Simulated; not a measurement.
# Atoms in V₂CdO₄

V₂CdO₄ (space group I4₁/amd, No. 141); a = 6.252 Å and c = 8.147 Å. This is the relaxed structure, by PBEsol.

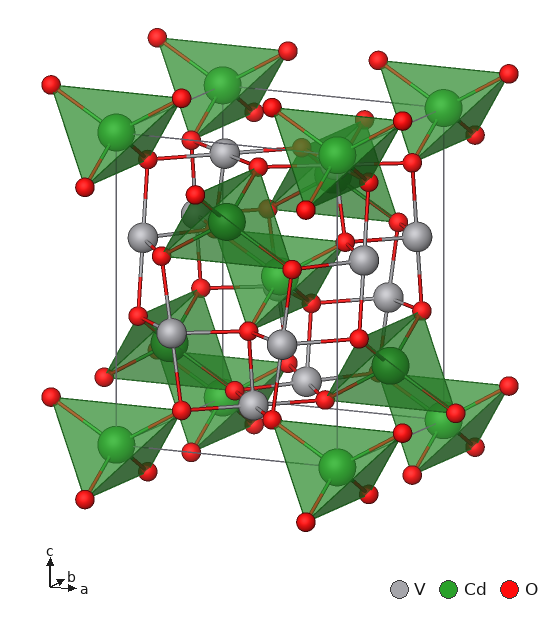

The Cd atoms sit inside the shaded polyhedra. The frame is the conventional cell. Atoms beyond the cell are drawn where they complete the neighbours of those inside.

Each V has six O neighbours, 2.01–2.02 Å away, at the corners of a distorted octahedron. Each Cd has four O neighbours, 2.13 Å away, at the corners of a distorted tetrahedron. The VO₆ octahedra share edges with one another. No two CdO₄ tetrahedra have an atom in common. Each O is bound to one Cd and three V. Taken together, the bonds run through the whole crystal in three dimensions.

With 4 formula units in a cell of 318.4 Å³ the density is 5.81 g/cm³. The structure is taken as given: this run doesn't tell whether it is the form that the compound takes at room conditions.

Cost of the run (cell relaxation, PBEsol, spin-polarised, V2CdO4, 14 atoms, k-mesh 8×8×8, cutoff 420 eV): 49 min of wall time on 8 threads of Arm Neoverse N1, shared host.
